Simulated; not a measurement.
## V_F (0) in a 64-atom cell of KPF6 (R-3)

How does the lattice of KPF6 (R-3) respond to V_F at charge 0, and which states lie at the filling edge? The model is a cell of 64 host atoms with 1 F taken out.

Main program and level: unnamed code; plane-wave PAW DFT, PBEsol; relaxation and single points of a defect supercell.

## (1) Set-up

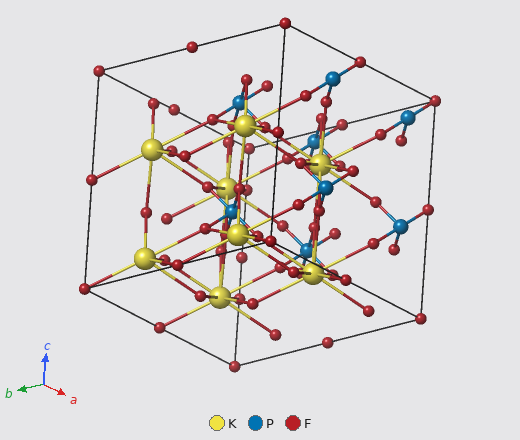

The starting structure, seen from a free direction (potassium yellow, phosphorus blue, fluorine red). Bonds to atoms that aren't drawn are left out. Some periodic images of atoms are drawn too.

The cell holds 63 atoms: 8 K, 8 P and 47 F. Cell: a = 9.665 Å, b = 9.665 Å, c = 9.665 Å, α = 98.2°, β = 98.2°, γ = 98.2°. It derives from KPF6 (space group R-3). Nearest the centre at fractional (0.624, 0.463, 0.613): P57 at 1.63 Å, F32 at 2.29 Å, F51 at 2.29 Å, F14 at 2.31 Å, F37 at 2.31 Å, K41 at 2.91 Å, K56 at 2.91 Å, F44 at 2.94 Å.

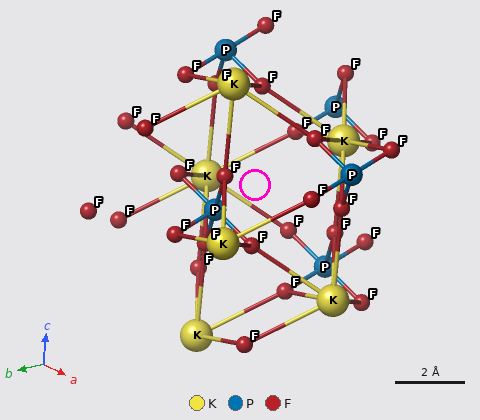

The atoms within 5 Å of the centre. A ring marks the centre wherever it is empty. Bonds to atoms that aren't drawn are left out.

Screening for the image-charge correction: ε∞ = (1.88, 1.88, 1.92), ε0 = (7.64, 7.64, 5.17), from a response run on this crystal (DFPT, PBEsol) at that run's own cell.

The cell's shortest repeat is 9.7 Å.

The total moment is held at 1 μB.

## (2) Relaxation, PBEsol

Each atom starts 0.05 Å or so off its site in a random direction. Forces are taken at one point at (¼, ¼, ¼). The electron count is odd, so at least one spin is unpaired; this run locks the moment at 1 μB.

The input, q0_M1.relax/input.yaml:

```yaml
crystal:
  lattice:
    - [7.30588561, 4.21805502, 4.71739138]
    - [-7.30588561, 4.21805502, 4.71739138]
    - [0.0, -8.43611004, 4.71739138]
  atoms:
    - { symbol: K, position: [0.25, 0.25, 0.25] }
    - { symbol: P, position: [0.0, 0.0, 0.0] }
    - { symbol: F, position: [0.12449753, 0.46251539, 0.1134199] }
    - { symbol: F, position: [0.1134199, 0.12449753, 0.46251539] }
    - { symbol: F, position: [0.03748461, 0.3865801, 0.37550247] }
    - { symbol: F, position: [0.3865801, 0.37550247, 0.03748461] }
    - { symbol: F, position: [0.37550247, 0.03748461, 0.3865801] }
    - { symbol: F, position: [0.46251539, 0.1134199, 0.12449753] }
    - { symbol: K, position: [0.25, 0.25, 0.75] }
    - { symbol: P, position: [0.0, 0.0, 0.5] }
    - { symbol: F, position: [0.12449753, 0.46251539, 0.6134199] }
    - { symbol: F, position: [0.1134199, 0.12449753, 0.96251539] }
    - { symbol: F, position: [0.03748461, 0.3865801, 0.87550247] }
    - { symbol: F, position: [0.3865801, 0.37550247, 0.53748461] }
    - { symbol: F, position: [0.37550247, 0.03748461, 0.8865801] }
    - { symbol: F, position: [0.46251539, 0.1134199, 0.62449753] }
    - { symbol: K, position: [0.25, 0.75, 0.25] }
    - { symbol: P, position: [0.0, 0.5, 0.0] }
    - { symbol: F, position: [0.12449753, 0.96251539, 0.1134199] }
    - { symbol: F, position: [0.1134199, 0.62449753, 0.46251539] }
    - { symbol: F, position: [0.03748461, 0.8865801, 0.37550247] }
    - { symbol: F, position: [0.3865801, 0.87550247, 0.03748461] }
    - { symbol: F, position: [0.37550247, 0.53748461, 0.3865801] }
    - { symbol: F, position: [0.46251539, 0.6134199, 0.12449753] }
    - { symbol: K, position: [0.25, 0.75, 0.75] }
    - { symbol: P, position: [0.0, 0.5, 0.5] }
    - { symbol: F, position: [0.12449753, 0.96251539, 0.6134199] }
    - { symbol: F, position: [0.1134199, 0.62449753, 0.96251539] }
    - { symbol: F, position: [0.03748461, 0.8865801, 0.87550247] }
    - { symbol: F, position: [0.3865801, 0.87550247, 0.53748461] }
    - { symbol: F, position: [0.37550247, 0.53748461, 0.8865801] }
    - { symbol: F, position: [0.46251539, 0.6134199, 0.62449753] }
    - { symbol: K, position: [0.75, 0.25, 0.25] }
    - { symbol: P, position: [0.5, 0.0, 0.0] }
    - { symbol: F, position: [0.62449753, 0.46251539, 0.1134199] }
    - { symbol: F, position: [0.6134199, 0.12449753, 0.46251539] }
    - { symbol: F, position: [0.53748461, 0.3865801, 0.37550247] }
    - { symbol: F, position: [0.8865801, 0.37550247, 0.03748461] }
    - { symbol: F, position: [0.87550247, 0.03748461, 0.3865801] }
    - { symbol: F, position: [0.96251539, 0.1134199, 0.12449753] }
    - { symbol: K, position: [0.75, 0.25, 0.75] }
    - { symbol: P, position: [0.5, 0.0, 0.5] }
    - { symbol: F, position: [0.6134199, 0.12449753, 0.96251539] }
    - { symbol: F, position: [0.53748461, 0.3865801, 0.87550247] }
    - { symbol: F, position: [0.8865801, 0.37550247, 0.53748461] }
    - { symbol: F, position: [0.87550247, 0.03748461, 0.8865801] }
    - { symbol: F, position: [0.96251539, 0.1134199, 0.62449753] }
    - { symbol: K, position: [0.75, 0.75, 0.25] }
    - { symbol: P, position: [0.5, 0.5, 0.0] }
    - { symbol: F, position: [0.62449753, 0.96251539, 0.1134199] }
    - { symbol: F, position: [0.6134199, 0.62449753, 0.46251539] }
    - { symbol: F, position: [0.53748461, 0.8865801, 0.37550247] }
    - { symbol: F, position: [0.8865801, 0.87550247, 0.03748461] }
    - { symbol: F, position: [0.87550247, 0.53748461, 0.3865801] }
    - { symbol: F, position: [0.96251539, 0.6134199, 0.12449753] }
    - { symbol: K, position: [0.75, 0.75, 0.75] }
    - { symbol: P, position: [0.5, 0.5, 0.5] }
    - { symbol: F, position: [0.62449753, 0.96251539, 0.6134199] }
    - { symbol: F, position: [0.6134199, 0.62449753, 0.96251539] }
    - { symbol: F, position: [0.53748461, 0.8865801, 0.87550247] }
    - { symbol: F, position: [0.8865801, 0.87550247, 0.53748461] }
    - { symbol: F, position: [0.87550247, 0.53748461, 0.8865801] }
    - { symbol: F, position: [0.96251539, 0.6134199, 0.62449753] }
  host:
    repeats: [2, 2, 2]
    atoms:
      - { symbol: K, position: [0.5, 0.5, 0.5] }
      - { symbol: P, position: [0.0, 0.0, 0.0] }
      # ... 6 more atoms of the perfect host
basis:
  ecutwfc: 420
  xc_grid: 2
hamiltonian:
  xc: pbesol
kpoints:
  mp_grid: { grid: [1, 1, 1], shift: [0.25, 0.25, 0.25] }
magnetization:
  spin_polarized: true
  initial_magnetization: 1
  spin_locking: { lock_magnetization: hard }
scf:
  occupations: { method: fixed }
  max_iter: 60
output:
  forces: true
  charged_corrections:
    epsilon: [1.88, 1.88, 1.92]
    static_epsilon: [7.64, 7.64, 5.17]
    defect_position: [0.624498, 0.462515, 0.61342]
relax:
  f_tol: 0.02
  max_steps: 80
  random_displacement: { amplitude: 0.05, seed: 1709 }
checkpoint:
  write: "../q0_M1.relax.run"
  compress: false
  write_wavefunctions: true
  write_every: 100000
```

Run with:

```console
> dft run input.yaml --threads 4 --pin off --max-ram 7536MiB --backend cpu --events-out ev --progress --plain --runs-dir out
```

Numbers of over 12 decimals in the logs are rounded to 6 here.

The program printed:

```text
[... repeated set-up lines and file paths are left out, and long positions are rounded to six places ...]
Engine: dft, aarch64-unknown-linux-gnu
Pseudopotentials: kind: paw
Pseudopotential: K, paw, valence charge 9, recommended cutoff 420 eV (normal), K.paw
Pseudopotential: P, paw, valence charge 5, recommended cutoff 420 eV (normal), P.paw
Pseudopotential: F, paw, valence charge 7, recommended cutoff 420 eV (normal), F.paw
Functional definition: PBEsol
  exchange = pbesol_x
  correlation = pbesol_c
Crystal: 63 atoms, lattice volume = 872.245 Å³
Basis set: ecut = 420 eV, 17013 PW (Γ), exchange–correlation on 144×144×144 points (8 copies of the dense FFT grid, shifted against one another)
Bands: 284, of which v1, the nominal top of the filled ones, is band 221 counted from 1 (220 counted from 0)
Symmetry: 1 space group operations
k-points: 1
Non-local potential: K, projectors of the file, l = 0: 3, l = 1: 2, l = 2: 2
Non-local potential: P, projectors of the file, l = 0: 2, l = 1: 2, l = 2: 2
Non-local potential: F, projectors of the file, l = 0: 2, l = 1: 2, l = 2: 1
PAW form: soft (Blöchl's): semilocal exchange-correlation on the pseudo side does not see the compensation charge
PAW frozen core: K, regenerated for the run's functional, and the local potential with it (the file was generated under x = pbe(κ = 0.804, μ = 0.219515), c = pbe(β = 0.066725))
PAW frozen core: P, regenerated for the run's functional, and the local potential with it (the file was generated under x = pbe(κ = 0.804, μ = 0.219515), c = pbe(β = 0.066725))
PAW frozen core: F, regenerated for the run's functional, and the local potential with it (the file was generated under x = pbe(κ = 0.804, μ = 0.219515), c = pbe(β = 0.066725))
PAW one-centre angular grid: K, 110 points (default); XC on 64 Gauss nodes
PAW one-centre angular grid: P, 110 points (default); XC on 64 Gauss nodes
PAW one-centre angular grid: F, 110 points (default); XC on 64 Gauss nodes
Initial density: superposition of atomic densities (chi_scale 0.1, normalization cell, long waves kept (reshape's long-wave potential 0.16 eV rms))
Starting moments: Σ|m| = 1 μB on 63 of 63 sites
Initial wavefunctions: pseudopotential atomic-orbital guess
Functional: x = pbesol(κ = 0.804, μ = 0.123457), c = pbesol(β = 0.046)
SCF iter   1: F=—  HF=-55741.809785 eV  |F-HF|=—  |Δ(HF+E_count)|=         —  Δρ=3.60e-2 (↑3.54e-2 ↓3.60e-2)  dr2=6.09e1  dr2_m=2.47e-1  M=1.000 μB ∫|m|=1.057 μB  β_m=0.30  ethr=3.10e-3  ⟨swp⟩=11.5  Hψ=2050  notcnv=0  defer=124
preconditioner: auto → Resta (q_TF=auto, 2.435 Å⁻¹)  ε∞=3.2  [insulator: Δε(μ)=2.751 eV  Ē_g=17.043 eV  n_scr=212 (ndim 8)  ℏωp=25.4 eV  f_vac=0.080  ε∞_Penn≈3.2]
spin=Collinear: Resta preconditioning applied to the charge; magnetization (m = ρ↑ − ρ↓) channel mixes plain (no charge-response kernel on spin).
SCF iter   2: F=—  HF=-55727.811666 eV  |F-HF|=—  |Δ(HF+E_count)|=    1.40e1  Δρ=2.47e-2 (↑2.44e-2 ↓2.47e-2)  dr2=3.02e1  dr2_m=1.53e-1  M=1.000 μB ∫|m|=1.048 μB  β_m=0.63  ethr=3.10e-3  ⟨swp⟩=7.0  Hψ=1073  notcnv=0  defer=123
SCF iter   3: F=—  HF=-55714.015820 eV  |F-HF|=—  |Δ(HF+E_count)|=    1.38e1  Δρ=5.21e-3 (↑5.21e-3 ↓5.18e-3)  dr2=1.29e0  dr2_m=2.11e-3  M=1.000 μB ∫|m|=1.044 μB  β_m=0.82  ethr=3.10e-3  ⟨swp⟩=6.5  Hψ=1301  notcnv=0  defer=122
SCF iter   4: F=—  HF=-55713.620550 eV  |F-HF|=—  |Δ(HF+E_count)|=   3.95e-1  Δρ=4.04e-3 (↑4.04e-3 ↓4.04e-3)  dr2=3.24e-1  dr2_m=2.09e-4  M=1.000 μB ∫|m|=1.037 μB  β_m=0.71  ethr=2.94e-4  ⟨swp⟩=5.0  Hψ=940  notcnv=0  defer=123
SCF iter   5: F=—  HF=-55713.539000 eV  |F-HF|=—  |Δ(HF+E_count)|=   8.15e-2  Δρ=8.35e-4 (↑8.28e-4 ↓8.35e-4)  dr2=1.63e-2  dr2_m=3.03e-5  M=1.000 μB ∫|m|=1.033 μB  β_m=0.78  ethr=7.35e-5  ⟨swp⟩=3.5  Hψ=941  notcnv=0  defer=123
SCF iter   6: F=—  HF=-55713.546830 eV  |F-HF|=—  |Δ(HF+E_count)|=   7.83e-3  Δρ=2.83e-4 (↑2.76e-4 ↓2.83e-4)  dr2=2.18e-3  dr2_m=4.70e-6  M=1.000 μB ∫|m|=1.031 μB  β_m=0.85  ethr=3.70e-6  ⟨swp⟩=3.0  Hψ=947  notcnv=0  defer=123
SCF iter   7: F=—  HF=-55713.550555 eV  |F-HF|=—  |Δ(HF+E_count)|=   3.72e-3  Δρ=1.93e-4 (↑1.93e-4 ↓1.91e-4)  dr2=7.63e-4  dr2_m=7.51e-7  M=1.000 μB ∫|m|=1.031 μB  β_m=0.71  ethr=4.95e-7  ⟨swp⟩=3.0  Hψ=941  notcnv=0  defer=123
SCF iter   8: F=—  HF=-55713.550494 eV  |F-HF|=—  |Δ(HF+E_count)|=   6.11e-5  Δρ=3.77e-5 (↑3.77e-5 ↓3.77e-5)  dr2=3.48e-5  dr2_m=1.77e-7  M=1.000 μB ∫|m|=1.031 μB  β_m=0.86  ethr=1.73e-7  ⟨swp⟩=2.0  Hψ=991  notcnv=0  defer=123
SCF iter   9: F=-55713.550540 eV  HF=-55713.550541 eV  |F-HF|=1.05e-6  |Δ(HF+E_count)|=   4.72e-5  Δρ=1.34e-5 (↑1.32e-5 ↓1.34e-5)  dr2=4.19e-6  dr2_m=3.27e-9  M=1.000 μB ∫|m|=1.031 μB  ethr=2.27e-9  ⟨swp⟩=5.0  Hψ=1624  notcnv=0
SCF 1 converged in 9 iterations: F = -55713.550540 eV  dr2 = 4.19e-6
  greatest PAW one-centre occupation: 0.986 electrons in one spin orbital (limit 2), on the K atom at site 55 (counted from 0), in its partial waves of l = 0
relax step   1: F+E_penalty+E_count = -55713.55053966 eV  Δ(F+E_penalty+E_count) = +0.000e0 eV  max|allowed force component| = 3.035e0 eV/Å  Δτ_max = 0.0000 Å  (9 SCF iters, dr2 threshold 1.00e-5 eV, accepted)
[... the SCF cycles and remarks between the steps are left out from here to the last step ...]
relax step   2: F+E_penalty+E_count = -55714.17877936 eV  Δ(F+E_penalty+E_count) = -6.282e-1 eV  max|allowed force component| = 2.277e0 eV/Å  Δτ_max = 0.1492 Å  (7 SCF iters, dr2 threshold 1.00e-4 eV, accepted)
relax step   3: F+E_penalty+E_count = -55714.69723882 eV  Δ(F+E_penalty+E_count) = -5.185e-1 eV  max|allowed force component| = 3.854e-1 eV/Å  Δτ_max = 0.2000 Å  (7 SCF iters, dr2 threshold 1.00e-4 eV, accepted)
relax step   4: F+E_penalty+E_count = -55714.72989805 eV  Δ(F+E_penalty+E_count) = -3.266e-2 eV  max|allowed force component| = 1.043e-1 eV/Å  Δτ_max = 0.1169 Å  (6 SCF iters, dr2 threshold 9.28e-6 eV, accepted)
relax step   5: F+E_penalty+E_count = -55714.73234716 eV  Δ(F+E_penalty+E_count) = -2.449e-3 eV  max|allowed force component| = 5.291e-2 eV/Å  Δτ_max = 0.0336 Å  (7 SCF iters, dr2 threshold 6.80e-7 eV, accepted)
relax step   6: F+E_penalty+E_count = -55714.73312559 eV  Δ(F+E_penalty+E_count) = -7.784e-4 eV  max|allowed force component| = 2.184e-2 eV/Å  Δτ_max = 0.0135 Å  (7 SCF iters, accepted)
SCF iter   1: F=—  HF=-55714.731564 eV  |F-HF|=—  |Δ(HF+E_count)|=         —  Δρ=5.95e-4 (↑5.88e-4 ↓5.95e-4)  dr2=2.02e-3  dr2_m=3.64e-5  M=1.000 μB ∫|m|=1.035 μB  β_m=0.30  ethr=1.33e-5  ⟨swp⟩=5.0  Hψ=1134  notcnv=0  defer=123
SCF iter   2: F=—  HF=-55714.731537 eV  |F-HF|=—  |Δ(HF+E_count)|=   2.67e-5  Δρ=4.11e-4 (↑4.06e-4 ↓4.11e-4)  dr2=9.15e-4  dr2_m=1.90e-5  M=1.000 μB ∫|m|=1.035 μB  β_m=0.60  ethr=4.59e-7  ⟨swp⟩=2.0  Hψ=628  notcnv=0  defer=123
SCF iter   3: F=—  HF=-55714.731570 eV  |F-HF|=—  |Δ(HF+E_count)|=   3.33e-5  Δρ=3.81e-5 (↑3.81e-5 ↓3.81e-5)  dr2=1.36e-5  dr2_m=2.86e-7  M=1.000 μB ∫|m|=1.035 μB  β_m=0.66  ethr=2.07e-7  ⟨swp⟩=2.0  Hψ=775  notcnv=0  defer=122
SCF iter   4: F=—  HF=-55714.733405 eV  |F-HF|=—  |Δ(HF+E_count)|=   1.84e-3  Δρ=9.76e-6 (↑9.64e-6 ↓9.76e-6)  dr2=1.87e-6  dr2_m=8.13e-9  M=1.000 μB ∫|m|=1.035 μB  β_m=0.65  ethr=3.09e-9  ⟨swp⟩=2.5  Hψ=955  notcnv=0  defer=123
SCF iter   5: F=—  HF=-55714.733406 eV  |F-HF|=—  |Δ(HF+E_count)|=   1.30e-7  Δρ=4.16e-6 (↑4.16e-6 ↓4.10e-6)  dr2=3.62e-7  dr2_m=1.42e-9  M=1.000 μB ∫|m|=1.035 μB  β_m=0.73  ethr=4.23e-10  ⟨swp⟩=2.5  Hψ=883  notcnv=0  defer=120
SCF iter   6: F=-55714.733406 eV  HF=-55714.733406 eV  |F-HF|=1.34e-8  |Δ(HF+E_count)|=   1.46e-7  Δρ=1.21e-6 (↑1.18e-6 ↓1.21e-6)  dr2=3.95e-8  dr2_m=1.17e-10  M=1.000 μB ∫|m|=1.035 μB  ethr=2.27e-11  ⟨swp⟩=4.5  Hψ=1598  notcnv=0
SCF 7 converged in 6 iterations: F = -55714.733406 eV  dr2 = 3.95e-8
relax step   7: F+E_penalty+E_count = -55714.73340567 eV  Δ(F+E_penalty+E_count) = -2.801e-4 eV  max|allowed force component| = 5.001e-3 eV/Å  Δτ_max = 0.0098 Å  (6 SCF iters, accepted)
NSCF: frozen V_eff on 1 k-points
the band table was solved once a step of the walk had ended and its energy, with any forces and stress, was formed, with the checks that follow a solve (2681 applications of the Hamiltonian). They found nothing against the state; [...]
SCF converged after 6 iterations
Stability checked in part: among states of this total moment the steps that led to this state did not find it unstable. No probe was made; neither looks for a lower state of another moment (fixed_total_moment; see scf.lower_state_search)
Magnetization: 1.0000 μB (221.0000 up, 220.0000 down)
Absolute magnetization: 1.0423 μB (∫|ρ↑−ρ↓|, with the PAW one-centre terms)
Spin contamination: 0.0014 ħ² per cell (⟨S²⟩ above its minimum at these occupations)
Per-site moments (μB) at R_I (Å): [(0.000501752, 1.163919), (4.332631328627597e-6, 0.669566), (1.348345858046245e-5, 0.671969), [... 60 left out ...]
Free energy (F): -55714.733406 eV
Harris-Foulkes:  -55714.733406 eV  (|F-HF|=1.34e-8)
Internal energy: -55714.733406 eV  (E = F + TS)
E sigma→0 (E₀):  -55714.733406 eV
Fermi energy:    4.195064 (↑ 4.195064, ↓ 0.352002) eV
--- Per-component energies (eV) ---
  E_band       = -3458.394682
  E_kinetic    = 12402.426804
  E_local      = -37779.591955  (includes V_loc(G=0)·N_el)
  E_nonlocal   = 3798.446327
  E_hartree    = 14050.411031
  E_xc         = -5269.885679
  E_vxc        = -6585.728306  (∫ρ·V_xc dr)
  E_paw        = -19631.299524  (= ΣΔE_a)
  E_vpaw       = -3394.862667  (= ΣTr[D̂ρ^β])
  E_aug_tail   = 0.097077  (compensation charges beyond the density's cutoff)
  E_ewald      = -23288.564140
  E_core_change = 3.226654  (= ΣΔE_core)
  E_smearing   = -0.000000  (= −TS)
  E_closure    = -0.000000  (closes the sum)
  Σ components = -55714.733406   (vs F -55714.733406, Δ=0.00e0)
--- Forces (eV/Å), atoms counted from 1 ---
  atom   1  K     -0.00046548     0.00045704    -0.00031423
  atom   2  P     -0.00118736     0.00007160     0.00082567
  [... 11 atoms left out ...]
  atom  14  F     -0.00165645     0.00106787    -0.00073757
  [... 17 atoms left out ...]
  atom  32  F      0.00015418     0.00062086    -0.00138735
  [... 4 atoms left out ...]
  atom  37  F     -0.00078022    -0.00063166    -0.00087670
  [... 3 atoms left out ...]
  atom  41  K     -0.00014010    -0.00066477    -0.00078649
  [... 2 atoms left out ...]
  atom  44  F      0.00061293    -0.00082800    -0.00009931
  atom  45  F     -0.00024659     0.00005607     0.00024295
  [... 5 atoms left out ...]
  atom  51  F      0.00044544    -0.00081429    -0.00061217
  [... 4 atoms left out ...]
  atom  56  K      0.00010288    -0.00002041    -0.00006898
  atom  57  P      0.00118444     0.00056758     0.00500163
  [... 4 atoms left out ...]
  atom  62  F      0.00089976     0.00045304     0.00047556
  [... 1 atom left out ...]
  max |Σ_I F_I| component: 1.64e-5 eV/Å
--- Band table (eV) ---
  k-point 0 ↑: bands = ["-25.2275", "-25.1712", "-25.1204", "-25.1141", [... 276 left out ...] "13.4700", "13.4889", "13.4959", "13.5713"]
  k-point 0 ↓: bands = ["-25.2269", "-25.1711", "-25.1196", "-25.1133", [... 276 left out ...] "13.4857", "13.5015", "13.5221", "13.5795"]
--- Relaxed structure (7 steps of the walk, 7 accepted, 0 SCFs on fresh bases) ---
  F+E_penalty+E_count = -55714.73340567 eV   max|allowed force component| = 5.001e-3 eV/Å
  atoms:
    - { symbol: K, position: [0.249526, 0.250456, 0.248465] }
    - { symbol: P, position: [0.001049, -0.001547, 0.000745] }
    [... 11 atoms left out ...]
    - { symbol: F, position: [0.371965, 0.376502, 0.528878] }
    [... 17 atoms left out ...]
    - { symbol: F, position: [0.469363, 0.615055, 0.633147] }
    [... 4 atoms left out ...]
    - { symbol: F, position: [0.529960, 0.384875, 0.363915] }
    [... 3 atoms left out ...]
    - { symbol: K, position: [0.758106, 0.240939, 0.757910] }
    [... 2 atoms left out ...]
    - { symbol: F, position: [0.542873, 0.393717, 0.864237] }
    - { symbol: F, position: [0.871458, 0.385081, 0.540751] }
    [... 5 atoms left out ...]
    - { symbol: F, position: [0.626715, 0.623438, 0.468813] }
    [... 4 atoms left out ...]
    - { symbol: K, position: [0.748421, 0.755423, 0.748899] }
    - { symbol: P, position: [0.498252, 0.500469, 0.497511] }
    [... 4 atoms left out ...]
    - { symbol: F, position: [0.878139, 0.531903, 0.885397] }
    [... 1 atom left out ...]
```

It took 2.8 min on 4 threads of Arm Neoverse V1, shared host; peak memory 2.8 GiB.

(Part 1 of 2 ends here.)

[Logs are printed without paths, hosts, clocks, repeated set-up lines and the standing remarks that a program may print on its own settings, such as how far it seeks lower states.]

[Hosts, paths, dates, database ids (printed as entryN), source tags and the programs' standing remarks are cut or masked in the printed files.]

[A defect's name tells the site on which it was built; relaxed atoms can leave that site.]

[For some hosts the program warned that the k-mesh of the response run may be too coarse for force constants and the static dielectric constant; such warnings are not shown here.]
